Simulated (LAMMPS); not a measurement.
System: PbAu₂, space group Fd-3m (No. 227).

Input file:
```
units metal
atom_style atomic
boundary p p p
atom_modify map array
read_data data.PbAu2
pair_style eam/alloy
pair_coeff * * AuPb.eam.alloy Au Pb
neighbor 2.0 bin
neigh_modify every 1 delay 0 check yes one 10000 page 200000
thermo_style custom step temp pe ke etotal press pxx pyy pzz pyz pxz pxy lx ly lz xy xz yz fmax
thermo_modify norm no format float %.10g
thermo 1
dump d all custom 1 dump.txt id type xsu ysu zsu fx fy fz
dump_modify d sort id format float %.9g
run 0
undump d
thermo 0
thermo_style custom step pe press vol pxx pyy pzz pyz pxz pxy fmax
thermo_modify norm no format float %.10g
change_box all x scale 0.979586108716 y scale 0.979586108716 z scale 0.979586108716 xy final $(xy*0.979586108716) xz final $(xz*0.979586108716) yz final $(yz*0.979586108716) remap units box
run 0
print "eos $(vol/atoms:%.8f) $(pe/atoms:%.9f) $(press:%.4f)"
change_box all x scale 1.007042485551 y scale 1.007042485551 z scale 1.007042485551 xy final $(xy*1.007042485551) xz final $(xz*1.007042485551) yz final $(yz*1.007042485551) remap units box
run 0
print "eos $(vol/atoms:%.8f) $(pe/atoms:%.9f) $(press:%.4f)"
change_box all x scale 1.006896769663 y scale 1.006896769663 z scale 1.006896769663 xy final $(xy*1.006896769663) xz final $(xz*1.006896769663) yz final $(yz*1.006896769663) remap units box
run 0
print "eos $(vol/atoms:%.8f) $(pe/atoms:%.9f) $(press:%.4f)"
change_box all x scale 1.006756961724 y scale 1.006756961724 z scale 1.006756961724 xy final $(xy*1.006756961724) xz final $(xz*1.006756961724) yz final $(yz*1.006756961724) remap units box
run 0
print "eos $(vol/atoms:%.8f) $(pe/atoms:%.9f) $(press:%.4f)"
change_box all x scale 1.006622709560 y scale 1.006622709560 z scale 1.006622709560 xy final $(xy*1.006622709560) xz final $(xz*1.006622709560) yz final $(yz*1.006622709560) remap units box
run 0
print "eos $(vol/atoms:%.8f) $(pe/atoms:%.9f) $(press:%.4f)"
change_box all x scale 1.006493688448 y scale 1.006493688448 z scale 1.006493688448 xy final $(xy*1.006493688448) xz final $(xz*1.006493688448) yz final $(yz*1.006493688448) remap units box
run 0
print "eos $(vol/atoms:%.8f) $(pe/atoms:%.9f) $(press:%.4f)"
change_box all x scale 1.006369598483 y scale 1.006369598483 z scale 1.006369598483 xy final $(xy*1.006369598483) xz final $(xz*1.006369598483) yz final $(yz*1.006369598483) remap units box
run 0
print "eos $(vol/atoms:%.8f) $(pe/atoms:%.9f) $(press:%.4f)"
```

Launched with:
```bash
python create_eam.py -n Au Pb
lmp -in in.lammps -log none -nocite
```

Computed with LAMMPS 22 Jul 2025 update 4: interatomic potential or force field; energies at scaled volumes of the given cell, shape and fractions fixed unless a setting frees them, counted from the fit's minimum, third-order Birch-Murnaghan fit. All runs: no spin-orbit coupling.

method EAM; potentials Zhou04_create_eam.

Describe the result: the energy and pressure against volume. The volume takes the values 19.51, 19.92, 20.34, 20.75, 21.17, 21.58, 22.00 Å³/atom.

A third-order Birch–Murnaghan fit gives V0 = 21.09 Å³/atom, B0 = 106 GPa and B′ = 4.9. The energy is 46.12 meV/atom at volume 19.51 Å³/atom and 11.84 meV/atom at 22.00 Å³/atom; the lowest computed point is at volume 21.17 Å³/atom (0.09 meV/atom). The pressure falls from 10.06 GPa at volume 19.51 Å³/atom to −4.01 GPa at 22.00 Å³/atom, and changes sign near 21.10 Å³/atom.

| volume (Å³/atom) | energy (meV/atom) | pressure (GPa) |
| --- | --- | --- |
| 19.51 | 46.12 | 10.06 |
| 19.92 | 24.12 | 6.99 |
| 20.34 | 9.65 | 4.24 |
| 20.75 | 1.88 | 1.80 |
| 21.17 | 0.09 | −0.37 |
| 21.58 | 3.61 | −2.31 |
| 22.00 | 11.84 | −4.01 |

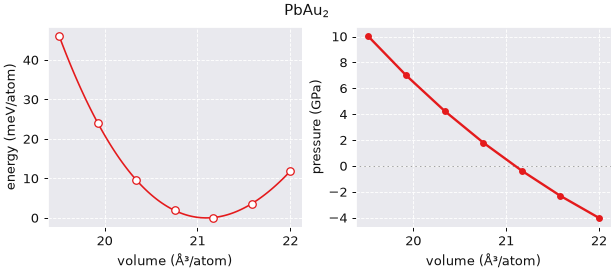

Keep in mind: cross terms by mixing rule.

The LAMMPS run behind this took 0.56 s (wall time) on one thread of Intel Xeon at 2.5 GHz (Skylake/Cascade Lake). The host was shared with other jobs, which can slow a run.
